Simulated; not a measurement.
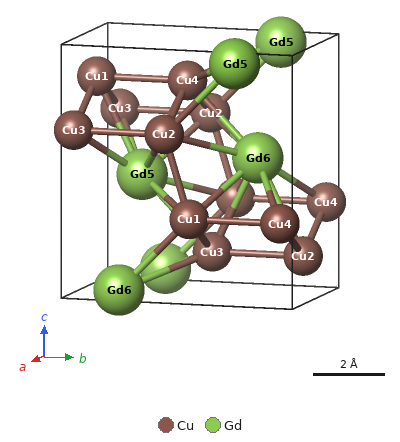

*The input geometry (ball-and-stick view of the cell 2 times as large as that of the calculation, set on its symmetry axes, seen slightly off an axis; atoms are numbered from 1 in the order of the input). An atom can appear more than once, as a periodic image.*

Near neighbours in the periodic cell (some may lie outside the picture): Cu has 4 Cu at 2.49 to 2.71 Å and 6 Gd at 2.97 to 3.14 Å; Gd has 12 Cu at 2.97 to 3.14 Å.

# GdCu$_{2}$: geometry relaxation (part 1 of 2)

The run: geometry relaxation of GdCu$_{2}$ (6 atoms in the cell). Method and program: DFT PBE, scalar-relativistic, plane waves, PAW, spin-polarised.

The structure derives from a Materials Project entry. Figures and captions count atoms from 1; the log counts them from 0 in places.

### Log
```
Gd: projections on atomic orbitals take those of the free atom [Kr 4d10] 4f7 5s2 5p6 5d1 6s2, of charge +0.00 (hamiltonian.pseudopotentials.projection_atoms); the dataset's partial waves leave at most 2.5e-4 of an orbital's norm unspanned inside its sphere
Engine: dft, aarch64-unknown-linux-gnu
Pseudopotentials: kind: paw
Pseudopotential: Cu, paw, valence charge 19, recommended cutoff 420 eV (normal), Cu.paw
Pseudopotential: Gd, paw, valence charge 18, recommended cutoff 420 eV (normal), Gd.paw
Functional definition: PBE
  parameter kappa = 0.804
  parameter beta = 0.06672455060314922
  exchange = pbe_x(kappa = kappa, mu = beta*pi^2/3)
  correlation = pbe_c(beta = beta)
Crystal: 6 atoms, lattice volume = 108.787 Å³
Basis set: ecut = 420 eV, 2129 PW (Γ), exchange–correlation on 80×80×80 points (8 copies of the dense FFT grid, shifted against one another)
Bands: 77, of which v1, the nominal top of the filled ones, is band 56 counted from 1 (55 counted from 0)
Symmetry: 8 space group operations
Space group: Imma (ITA 74), of the structure as read, at distance tolerance 4.8e-5 Å
Magnetic group: BNS 74.554 (UNI 652), of the structure as read, at distance tolerance 4.8e-5 Å
k-points: 95 of 512
Non-local potential: Cu, projectors of the file, l = 0: 3, l = 1: 2, l = 2: 3, l = 3: 1
Non-local potential: Gd, projectors of the file, l = 0: 3, l = 1: 2, l = 2: 2, l = 3: 3
PAW form: soft (Blöchl's): semilocal exchange-correlation on the pseudo side does not see the compensation charge
PAW one-centre angular grid: Cu, 590 points (default); XC on 64 Gauss nodes
PAW one-centre angular grid: Gd, 590 points (default); XC on 64 Gauss nodes
Initial density: superposition of atomic densities (chi_scale 0.1, normalization cell, long waves kept (reshape's long-wave potential 0.00 eV rms))
Starting moments: Σ|m| = 15.38 μB on 2 of 6 sites
Initial wavefunctions: pseudopotential atomic-orbital guess
Functional: x = pbe(κ = 0.804, μ = 0.2195149727645171), c = pbe(β = 0.06672455060314922)
SCF iter   1: F=—  HF=-45213.699031 eV  |F-HF|=—  |Δ(HF+E_count)|=         —  Δρ=8.52e-1 (↑5.96e-1 ↓8.52e-1)  dr2=2.19e3  dr2_m=5.90e1  M=2.694 μB ∫|m|=2.959 μB  β_m=0.02  ethr=3.10e-3  ⟨swp⟩=5.4  Hψ=44649  notcnv=0  defer=169
Mixer restart at iter 1: flushing history
preconditioner: auto → Kerker (q_TF=auto, 2.742 Å⁻¹)  [metal: Δε(μ)=0.000 eV  Ē_g=8.626 eV  σ=0.050 eV  W_gap=0.00  n_scr=40 (ndim 8)  ℏωp=31.0 eV  f_vac=0.000  D(μ)=12.64/eV (n_scr^D=162)]
spin=Collinear: Kerker preconditioning applied to the charge; magnetization (m = ρ↑ − ρ↓) channel mixes plain (no charge-response kernel on spin).
SCF iter   2: F=—  HF=-45175.134083 eV  |F-HF|=—  |Δ(HF+E_count)|=    3.86e1  Δρ=3.14e-1 (↑3.14e-1 ↓2.78e-1)  dr2=2.93e2  dr2_m=1.40e1  M=12.831 μB ∫|m|=13.327 μB  β_m=0.17  ethr=3.10e-3  ⟨swp⟩=3.4  Hψ=28331  notcnv=0  defer=1835
Mixer restart at iter 2: flushing history
SCF iter   3: F=—  HF=-45168.642083 eV  |F-HF|=—  |Δ(HF+E_count)|=    6.49e0  Δρ=2.16e-1 (↑1.12e-1 ↓2.16e-1)  dr2=1.23e1  dr2_m=2.53e1  M=15.284 μB ∫|m|=15.416 μB  β_m=0.30  ethr=3.10e-3  ⟨swp⟩=3.7  Hψ=38735  notcnv=0  defer=1387
Mixer restart at iter 3: flushing history
SCF iter   4: F=—  HF=-45165.367063 eV  |F-HF|=—  |Δ(HF+E_count)|=    3.28e0  Δρ=1.64e-1 (↑9.00e-2 ↓1.64e-1)  dr2=5.36e0  dr2_m=1.56e1  M=15.326 μB ∫|m|=15.503 μB  β_m=0.60  ethr=3.10e-3  ⟨swp⟩=2.6  Hψ=28577  notcnv=0  defer=1458
Mixer restart at iter 4: flushing history
SCF iter   5: F=—  HF=-45161.873412 eV  |F-HF|=—  |Δ(HF+E_count)|=    3.49e0  Δρ=8.15e-2 (↑4.17e-2 ↓8.15e-2)  dr2=2.97e0  dr2_m=3.39e0  M=14.962 μB ∫|m|=15.181 μB  β_m=1.00  ethr=3.10e-3  ⟨swp⟩=2.7  Hψ=28824  notcnv=0  defer=1492
SCF iter   6: F=—  HF=-45161.533543 eV  |F-HF|=—  |Δ(HF+E_count)|=   3.40e-1  Δρ=1.81e-2 (↑1.64e-2 ↓1.81e-2)  dr2=1.46e0  dr2_m=1.77e-2  M=14.343 μB ∫|m|=14.492 μB  β_m=0.30  ethr=2.65e-3  ⟨swp⟩=2.5  Hψ=26097  notcnv=0  defer=1502
Mixer restart at iter 6: flushing history
spin-set hold released at iteration 6 (site moments contracting): the magnetisation degrees of freedom join the quasi-Newton model from the next iteration; the mixer history was flushed
SCF iter   7: F=—  HF=-45164.044944 eV  |F-HF|=—  |Δ(HF+E_count)|=    2.51e0  Δρ=1.69e-2 (↑1.06e-2 ↓1.69e-2)  dr2=6.04e-1  dr2_m=1.94e-2  M=14.579 μB ∫|m|=14.697 μB  β_m=0.65  ethr=1.31e-3  ⟨swp⟩=2.5  Hψ=21505  notcnv=0  defer=1521
SCF iter   8: F=—  HF=-45170.333124 eV  |F-HF|=—  |Δ(HF+E_count)|=    6.29e0  Δρ=2.33e-1 (↑6.98e-2 ↓2.33e-1)  dr2=8.01e1  dr2_m=1.14e1  M=10.722 μB ∫|m|=10.730 μB  β_m=0.39  ethr=5.39e-4  ⟨swp⟩=4.0  Hψ=36621  notcnv=0  defer=1536  recentre
SCF iter   9: F=—  HF=-45166.726965 eV  |F-HF|=—  |Δ(HF+E_count)|=    3.61e0  Δρ=1.76e-2 (↑9.18e-3 ↓1.76e-2)  dr2=6.59e-1  dr2_m=3.70e-2  M=14.559 μB ∫|m|=14.626 μB  β_m=0.47  ethr=5.39e-4  ⟨swp⟩=4.4  Hψ=37003  notcnv=0  defer=1697
SCF iter  10: F=—  HF=-45166.759729 eV  |F-HF|=—  |Δ(HF+E_count)|=   3.28e-2  Δρ=1.80e-2 (↑1.19e-2 ↓1.80e-2)  dr2=7.36e-1  dr2_m=4.10e-2  M=14.526 μB ∫|m|=14.578 μB  β_m=0.46  ethr=5.39e-4  ⟨swp⟩=2.3  Hψ=19534  notcnv=0  defer=1517
SCF iter  11: F=—  HF=-45166.688582 eV  |F-HF|=—  |Δ(HF+E_count)|=   7.11e-2  Δρ=1.24e-2 (↑2.98e-3 ↓1.24e-2)  dr2=2.32e-1  dr2_m=3.67e-2  M=14.477 μB ∫|m|=14.522 μB  β_m=0.40  ethr=5.39e-4  ⟨swp⟩=2.1  Hψ=19319  notcnv=0  defer=1518
SCF iter  12: F=—  HF=-45166.668622 eV  |F-HF|=—  |Δ(HF+E_count)|=   2.00e-2  Δρ=1.02e-2 (↑1.91e-3 ↓1.02e-2)  dr2=1.43e-1  dr2_m=2.66e-2  M=14.457 μB ∫|m|=14.503 μB  β_m=0.37  ethr=2.07e-4  ⟨swp⟩=1.5  Hψ=14991  notcnv=0  defer=1518
SCF iter  13: F=—  HF=-45166.641420 eV  |F-HF|=—  |Δ(HF+E_count)|=   2.72e-2  Δρ=2.40e-3 (↑8.59e-4 ↓2.40e-3)  dr2=6.17e-3  dr2_m=2.36e-3  M=14.383 μB ∫|m|=14.427 μB  β_m=0.56  ethr=1.28e-4  ⟨swp⟩=2.6  Hψ=23008  notcnv=0  defer=1518
SCF iter  14: F=—  HF=-45166.640320 eV  |F-HF|=—  |Δ(HF+E_count)|=   1.10e-3  Δρ=5.27e-4 (↑3.24e-4 ↓5.27e-4)  dr2=3.84e-4  dr2_m=7.78e-5  M=14.361 μB ∫|m|=14.404 μB  β_m=0.63  ethr=5.51e-6  ⟨swp⟩=2.0  Hψ=19795  notcnv=0  defer=1510
SCF iter  15: F=—  HF=-45166.641270 eV  |F-HF|=—  |Δ(HF+E_count)|=   9.50e-4  Δρ=1.08e-3 (↑2.77e-4 ↓1.08e-3)  dr2=2.01e-3  dr2_m=2.67e-4  M=14.371 μB ∫|m|=14.415 μB  β_m=0.63  ethr=3.43e-7  ⟨swp⟩=2.0  Hψ=22305  notcnv=0  defer=1510
SCF iter  16: F=—  HF=-45166.640933 eV  |F-HF|=—  |Δ(HF+E_count)|=   3.37e-4  Δρ=1.67e-4 (↑7.91e-5 ↓1.67e-4)  dr2=2.68e-5  dr2_m=5.79e-6  M=14.353 μB ∫|m|=14.395 μB  β_m=0.72  ethr=3.43e-7  ⟨swp⟩=2.0  Hψ=20824  notcnv=0  defer=1510
SCF iter  17: F=—  HF=-45166.640934 eV  |F-HF|=—  |Δ(HF+E_count)|=   8.81e-7  Δρ=3.20e-5 (↑3.20e-5 ↓3.07e-5)  dr2=3.98e-6  dr2_m=2.58e-7  M=14.353 μB ∫|m|=14.395 μB  β_m=0.71  ethr=2.40e-8  ⟨swp⟩=2.2  Hψ=19891  notcnv=0  defer=1510
SCF iter  18: F=—  HF=-45166.640934 eV  |F-HF|=—  |Δ(HF+E_count)|=   1.28e-8  Δρ=3.57e-5 (↑2.79e-5 ↓3.57e-5)  dr2=2.99e-6  dr2_m=3.47e-8  M=14.352 μB ∫|m|=14.394 μB  β_m=0.57  ethr=3.55e-9  ⟨swp⟩=2.1  Hψ=21160  notcnv=0  defer=1510
SCF iter  19: F=—  HF=-45166.640934 eV  |F-HF|=—  |Δ(HF+E_count)|=   4.28e-7  Δρ=1.00e-5 (↑6.50e-6 ↓1.00e-5)  dr2=2.34e-7  dr2_m=1.13e-8  M=14.352 μB ∫|m|=14.394 μB  β_m=0.70  ethr=2.67e-9  ⟨swp⟩=2.0  Hψ=16398  notcnv=0  defer=1510
SCF iter  20: F=-45166.640934 eV  HF=-45166.640934 eV  |F-HF|=3.21e-8  |Δ(HF+E_count)|=   4.71e-9  Δρ=7.12e-6 (↑2.57e-6 ↓7.12e-6)  dr2=7.90e-8  dr2_m=1.31e-8  M=14.352 μB ∫|m|=14.394 μB  ethr=8.93e-11  ⟨swp⟩=11.6  Hψ=64334  notcnv=0
SCF 1 converged in 20 iterations: F = -45166.640934 eV  dr2 = 7.90e-8
  greatest PAW one-centre occupation: 1.000 electrons in one spin orbital (limit 2), on the Cu atom at site 3 (counted from 0), in its partial waves of l = 0
relax step   1: F+E_penalty+E_count = -45166.64093377 eV  Δ(F+E_penalty+E_count) = +0.000e0 eV  max|allowed force component| = 2.019e-2 eV/Å  Δτ_max = 0.0000 Å  P = +1.390 GPa  Ω = 108.787 Å³  (20 SCF iters, dr2 threshold 1.00e-7 eV, accepted)
Crystal: 6 atoms, lattice volume = 110.765 Å³
Basis set: ecut = 420 eV, 2165 PW (Γ), exchange–correlation on 80×80×80 points (8 copies of the dense FFT grid, shifted against one another)
Initial density: handed on by an earlier stage of this run
Starting moments: Σ|m| = 15.38 μB on 2 of 6 sites; this step starts from the density that it was given
Initial wavefunctions: those handed on with the density
iter 1 solved again at ethr=6.85e-5 eV; its pass at ethr=3.10e-3 eV (dr2=7.67e-2 eV) is discarded
SCF iter   1: F=—  HF=-45166.655029 eV  |F-HF|=—  |Δ(HF+E_count)|=         —  Δρ=6.23e-3 (↑5.81e-3 ↓6.23e-3)  dr2=7.69e-2  dr2_m=1.56e-2  M=14.327 μB ∫|m|=14.363 μB  β_m=0.30  ethr=6.85e-5  ⟨swp⟩=2.0  Hψ=57046  notcnv=0
preconditioner: auto → Kerker (q_TF=auto, 2.733 Å⁻¹)  [metal: Δε(μ)=0.003 eV  Ē_g=9.202 eV  σ=0.050 eV  W_gap=0.04  n_scr=40 (ndim 8)  ℏωp=30.8 eV  f_vac=0.000  D(μ)=4.36/eV (n_scr^D=36)]
spin=Collinear: Kerker preconditioning applied to the charge; magnetization (m = ρ↑ − ρ↓) channel mixes plain (no charge-response kernel on spin).
SCF iter   2: F=—  HF=-45166.648053 eV  |F-HF|=—  |Δ(HF+E_count)|=   6.98e-3  Δρ=3.53e-3 (↑2.69e-3 ↓3.53e-3)  dr2=3.17e-3  dr2_m=8.82e-3  M=14.322 μB ∫|m|=14.363 μB  β_m=0.32  ethr=6.85e-5  ⟨swp⟩=2.0  Hψ=22898  notcnv=0
SCF iter   3: F=—  HF=-45166.648025 eV  |F-HF|=—  |Δ(HF+E_count)|=   2.80e-5  Δρ=2.33e-3 (↑2.06e-3 ↓2.33e-3)  dr2=5.24e-3  dr2_m=4.14e-3  M=14.336 μB ∫|m|=14.376 μB  β_m=0.45  ethr=2.83e-6  ⟨swp⟩=2.0  Hψ=26450  notcnv=0
SCF iter   4: F=—  HF=-45166.648853 eV  |F-HF|=—  |Δ(HF+E_count)|=   8.28e-4  Δρ=8.28e-4 (↑5.42e-4 ↓8.28e-4)  dr2=8.11e-4  dr2_m=1.80e-4  M=14.337 μB ∫|m|=14.379 μB  β_m=0.42  ethr=2.83e-6  ⟨swp⟩=2.0  Hψ=23836  notcnv=0
SCF iter   5: F=—  HF=-45166.648888 eV  |F-HF|=—  |Δ(HF+E_count)|=   3.53e-5  Δρ=4.46e-4 (↑4.46e-4 ↓3.80e-4)  dr2=3.08e-4  dr2_m=1.79e-5  M=14.346 μB ∫|m|=14.388 μB  β_m=0.71  ethr=7.24e-7  ⟨swp⟩=2.0  Hψ=18088  notcnv=0
SCF iter   6: F=—  HF=-45166.648947 eV  |F-HF|=—  |Δ(HF+E_count)|=   5.88e-5  Δρ=6.47e-5 (↑4.95e-5 ↓6.47e-5)  dr2=4.81e-6  dr2_m=1.04e-6  M=14.352 μB ∫|m|=14.395 μB  β_m=0.78  ethr=2.75e-7  ⟨swp⟩=2.0  Hψ=19078  notcnv=0
SCF iter   7: F=—  HF=-45166.648960 eV  |F-HF|=—  |Δ(HF+E_count)|=   1.32e-5  Δρ=4.95e-5 (↑3.14e-5 ↓4.95e-5)  dr2=6.12e-6  dr2_m=1.90e-7  M=14.352 μB ∫|m|=14.396 μB  β_m=0.89  ethr=4.30e-9  ⟨swp⟩=2.0  Hψ=24044  notcnv=0
SCF iter   8: F=—  HF=-45166.648961 eV  |F-HF|=—  |Δ(HF+E_count)|=   4.95e-7  Δρ=1.55e-5 (↑7.86e-6 ↓1.55e-5)  dr2=6.58e-7  dr2_m=3.46e-8  M=14.353 μB ∫|m|=14.397 μB  β_m=0.93  ethr=4.30e-9  ⟨swp⟩=1.7  Hψ=19069  notcnv=0
SCF iter   9: F=-45166.648961 eV  HF=-45166.648961 eV  |F-HF|=7.39e-9  |Δ(HF+E_count)|=   1.17e-8  Δρ=2.72e-6 (↑1.91e-6 ↓2.72e-6)  dr2=1.60e-8  dr2_m=2.35e-9  M=14.353 μB ∫|m|=14.397 μB  ethr=5.36e-10  ⟨swp⟩=4.7  Hψ=51351  notcnv=0
the search or the solves at the SCF's close seem to have found levels that the self-consistency loop had missed (the run counts 1). By its estimate they hold under 1e-12 electrons; where the run keeps them, the occupations were computed again with them
SCF 2 converged in 9 iterations: F = -45166.648961 eV  dr2 = 1.60e-8
[... from here on the iterations of each SCF are left out, up to the last one ...]
relax step   2: F+E_penalty+E_count = -45166.64896065 eV  Δ(F+E_penalty+E_count) = -8.027e-3 eV  max|allowed force component| = 2.424e-2 eV/Å  Δτ_max = 0.0056 Å  P = -0.085 GPa  Ω = 110.765 Å³  energy of the carried Pulay correction = -7.191e-4 eV  (9 SCF iters, dr2 threshold 6.00e-7 eV, accepted)
Crystal: 6 atoms, lattice volume = 110.633 Å³
preconditioner: auto → Kerker (q_TF=auto, 2.734 Å⁻¹)  [metal: Δε(μ)=0.014 eV  Ē_g=9.155 eV  σ=0.050 eV  W_gap=0.15  n_scr=40 (ndim 8)  ℏωp=30.8 eV  f_vac=0.000  D(μ)=4.24/eV (n_scr^D=36)]
spin=Collinear: Kerker preconditioning applied to the charge; magnetization (m = ρ↑ − ρ↓) channel mixes plain (no charge-response kernel on spin).
SCF 3 converged in 9 iterations: F = -45166.649886 eV  dr2 = 4.19e-9
relax step   3: F+E_penalty+E_count = -45166.64988640 eV  Δ(F+E_penalty+E_count) = -9.257e-4 eV  max|allowed force component| = 2.470e-2 eV/Å  Δτ_max = 0.0069 Å  P = -0.003 GPa  Ω = 110.633 Å³  energy of the carried Pulay correction = -6.715e-4 eV  (9 SCF iters, dr2 threshold 2.29e-7 eV, accepted)
Crystal: 6 atoms, lattice volume = 110.627 Å³
Basis set: ecut = 420 eV, 2173 PW (Γ), exchange–correlation on 80×80×80 points (8 copies of the dense FFT grid, shifted against one another)
preconditioner: auto → Kerker (q_TF=auto, 2.734 Å⁻¹)  [metal: Δε(μ)=0.005 eV  Ē_g=9.157 eV  σ=0.050 eV  W_gap=0.06  n_scr=40 (ndim 8)  ℏωp=30.8 eV  f_vac=0.000  D(μ)=4.24/eV (n_scr^D=36)]
spin=Collinear: Kerker preconditioning applied to the charge; magnetization (m = ρ↑ − ρ↓) channel mixes plain (no charge-response kernel on spin).
SCF 4 converged in 9 iterations: F = -45166.650096 eV  dr2 = 1.16e-9
relax step   4: F+E_penalty+E_count = -45166.65009642 eV  Δ(F+E_penalty+E_count) = -2.100e-4 eV  max|allowed force component| = 7.302e-3 eV/Å  Δτ_max = 0.0073 Å  P = -0.007 GPa  Ω = 110.627 Å³  energy of the carried Pulay correction = -6.696e-4 eV  (9 SCF iters, dr2 threshold 3.81e-8 eV, accepted)
Crystal: 6 atoms, lattice volume = 110.612 Å³
preconditioner: auto → Kerker (q_TF=auto, 2.734 Å⁻¹)  [metal: Δε(μ)=0.005 eV  Ē_g=9.159 eV  σ=0.050 eV  W_gap=0.06  n_scr=40 (ndim 8)  ℏωp=30.8 eV  f_vac=0.000  D(μ)=4.19/eV (n_scr^D=36)]
spin=Collinear: Kerker preconditioning applied to the charge; magnetization (m = ρ↑ − ρ↓) channel mixes plain (no charge-response kernel on spin).
SCF 5 converged in 8 iterations: F = -45166.650145 eV  dr2 = 1.31e-9
relax step   5: F+E_penalty+E_count = -45166.65014480 eV  Δ(F+E_penalty+E_count) = -4.838e-5 eV  max|allowed force component| = 1.472e-3 eV/Å  Δτ_max = 0.0022 Å  P = -0.005 GPa  Ω = 110.612 Å³  energy of the carried Pulay correction = -6.641e-4 eV  (8 SCF iters, dr2 threshold 3.33e-9 eV, accepted)
Initial wavefunctions: pseudopotential atomic-orbital guess (no wavefunctions were taken with the density)
iter 1 solved again at ethr=1.29e-8 eV; its pass at ethr=3.10e-3 eV (dr2=1.45e-5 eV) is discarded
SCF iter   1: F=—  HF=-45166.649878 eV  |F-HF|=—  |Δ(HF+E_count)|=         —  Δρ=2.13e-4 (↑2.13e-4 ↓2.13e-4)  dr2=4.27e-6  dr2_m=9.20e-8  M=14.347 μB ∫|m|=14.393 μB  β_m=0.30  ethr=1.29e-8  ⟨swp⟩=4.0  Hψ=101590  notcnv=0
preconditioner: auto → Kerker (q_TF=auto, 2.734 Å⁻¹)  [metal: Δε(μ)=0.006 eV  Ē_g=9.160 eV  σ=0.050 eV  W_gap=0.07  n_scr=40 (ndim 8)  ℏωp=30.8 eV  f_vac=0.000  D(μ)=4.20/eV (n_scr^D=36)]
spin=Collinear: Kerker preconditioning applied to the charge; magnetization (m = ρ↑ − ρ↓) channel mixes plain (no charge-response kernel on spin).
SCF iter   2: F=—  HF=-45166.650344 eV  |F-HF|=—  |Δ(HF+E_count)|=   4.66e-4  Δρ=1.51e-4 (↑1.50e-4 ↓1.51e-4)  dr2=2.33e-6  dr2_m=5.18e-8  M=14.348 μB ∫|m|=14.393 μB  β_m=0.63  ethr=3.81e-9  ⟨swp⟩=1.0  Hψ=14630  notcnv=0
SCF iter   3: F=—  HF=-45166.650799 eV  |F-HF|=—  |Δ(HF+E_count)|=   4.54e-4  Δρ=3.62e-5 (↑3.36e-5 ↓3.62e-5)  dr2=2.67e-6  dr2_m=3.31e-8  M=14.347 μB ∫|m|=14.392 μB  β_m=0.45  ethr=2.08e-9  ⟨swp⟩=2.0  Hψ=20707  notcnv=0
SCF iter   4: F=—  HF=-45166.650804 eV  |F-HF|=—  |Δ(HF+E_count)|=   5.46e-6  Δρ=1.91e-6 (↑1.84e-6 ↓1.91e-6)  dr2=8.54e-9  dr2_m=1.33e-10  M=14.347 μB ∫|m|=14.393 μB  β_m=0.53  ethr=2.08e-9  ⟨swp⟩=2.1  Hψ=20204  notcnv=0
SCF iter   5: F=—  HF=-45166.650804 eV  |F-HF|=—  |Δ(HF+E_count)|=   1.36e-8  Δρ=1.24e-6 (↑1.24e-6 ↓1.17e-6)  dr2=2.65e-9  dr2_m=2.76e-11  M=14.347 μB ∫|m|=14.393 μB  β_m=0.47  ethr=7.62e-12  ⟨swp⟩=2.1  Hψ=22528  notcnv=0
SCF iter   6: F=—  HF=-45166.650804 eV  |F-HF|=—  |Δ(HF+E_count)|=   2.18e-7  Δρ=8.95e-7 (↑8.95e-7 ↓8.85e-7)  dr2=1.65e-9  dr2_m=5.08e-11  M=14.347 μB ∫|m|=14.393 μB  β_m=0.74  ethr=2.37e-12  ⟨swp⟩=2.0  Hψ=22283  notcnv=0
SCF iter   7: F=—  HF=-45166.650804 eV  |F-HF|=—  |Δ(HF+E_count)|=  6.55e-10  Δρ=8.96e-7 (↑8.63e-7 ↓8.96e-7)  dr2=2.54e-9  dr2_m=1.44e-11  M=14.347 μB ∫|m|=14.393 μB  β_m=0.74  ethr=1.47e-12  ⟨swp⟩=2.0  Hψ=21858  notcnv=0
SCF iter   8: F=-45166.650804 eV  HF=-45166.650804 eV  |F-HF|=2.91e-11  |Δ(HF+E_count)|=  2.98e-10  Δρ=6.39e-8 (↑6.39e-8 ↓6.18e-8)  dr2=2.79e-11  dr2_m=1.30e-13  M=14.347 μB ∫|m|=14.393 μB  ethr=1.00e-12  ⟨swp⟩=3.9  Hψ=58409  notcnv=0
SCF 6 converged in 8 iterations: F = -45166.650804 eV  dr2 = 2.79e-11
relax step   6: F+E_penalty+E_count = -45166.65080432 eV  Δ(F+E_penalty+E_count) = -6.595e-4 eV  max|allowed force component| = 1.483e-3 eV/Å  Δτ_max = 0.0000 Å  P = -0.008 GPa  Ω = 110.612 Å³  stress off target by 1.33e-2 GPa  SCF on the basis re-selected at this cell (its energy is not comparable with the rows above)  (8 SCF iters)
```

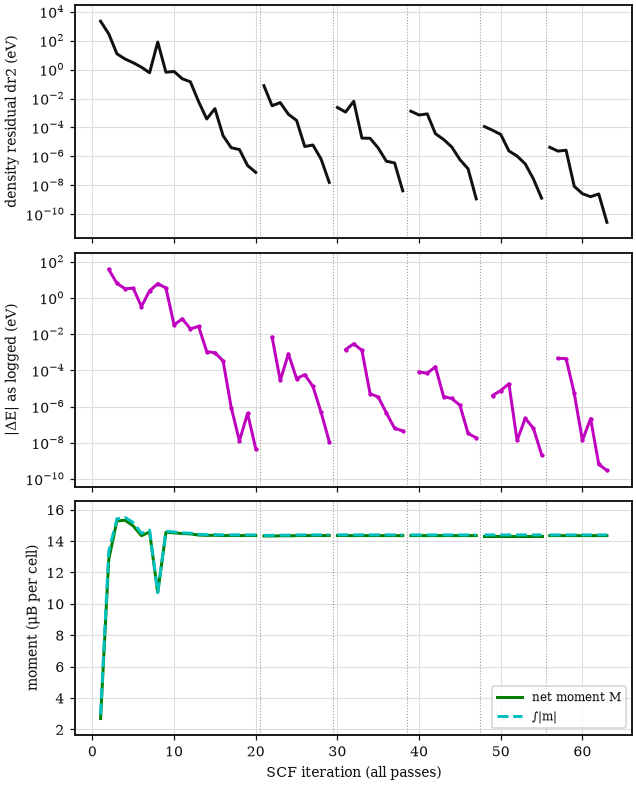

*Convergence of the self-consistent field: density residual dr2, size of the energy change and magnetic moment against the SCF iteration. The dotted lines part the SCF passes of the relaxation: geometry steps, rejected trials and re-solves on a re-selected basis.*

The 6 passes take 8 to 20 iterations each, 63 in all. The net moment goes from 2.7 to 14.3 μB per cell.

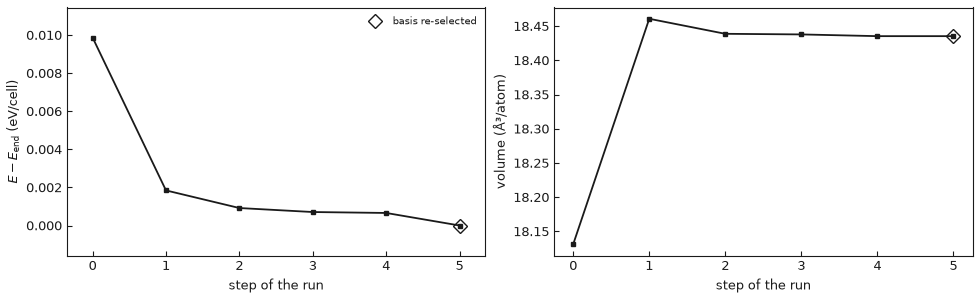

*Progress of the relaxation, step by step (the first geometry is step 0 here and step 1 in the log).*

Timing: the PBE cell relaxation behind this (6 atoms in its input) took 98 s of wall time on 8 threads of Arm Neoverse V2, with a peak memory of 1.5 GiB. Command: `dft run input.yaml --threads 8 --pin off --max-ram 14336MiB --backend cpu --events-out ev --progress --plain --runs-dir out`. The host was shared with other jobs. The program was a development build.
